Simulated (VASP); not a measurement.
# Electron bands of CO₂, by element

CO₂, tetragonal, space group I4̄2d (No. 122); a = 3.896 Å and c = 5.947 Å. Computed with LDA in VASP (9 × 9 × 9 k-points). The size of the dots shows how much of each state lies on each element, as shares of the weight projected on atoms.

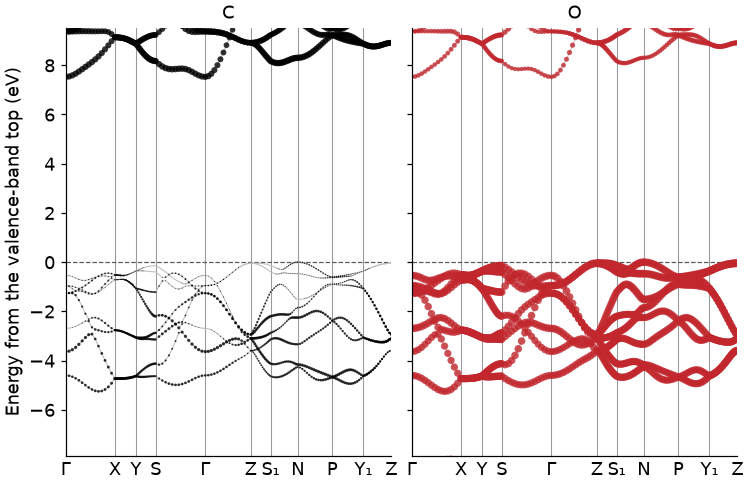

At the valence-band top, at N, 96 % of the weight lies on O and 4 % on C. At the conduction-band bottom, at Γ, 65 % of the weight lies on C and 35 % on O. On the lines shown, the highest filled state is at N, the lowest empty one at Γ. That makes an indirect gap of 7.53 eV. Vertical transitions start at 8.07 eV, at Γ. LDA as a rule gives too small a gap, so the measured one is probably larger.

Measured cost: 26 s on 4 MPI ranks of Intel Xeon 6975P-C (Granite Rapids), shared host (VASP, SCF and bands, LDA, CO2, 6 atoms, k-mesh 9×9×9, cutoff 520 eV).
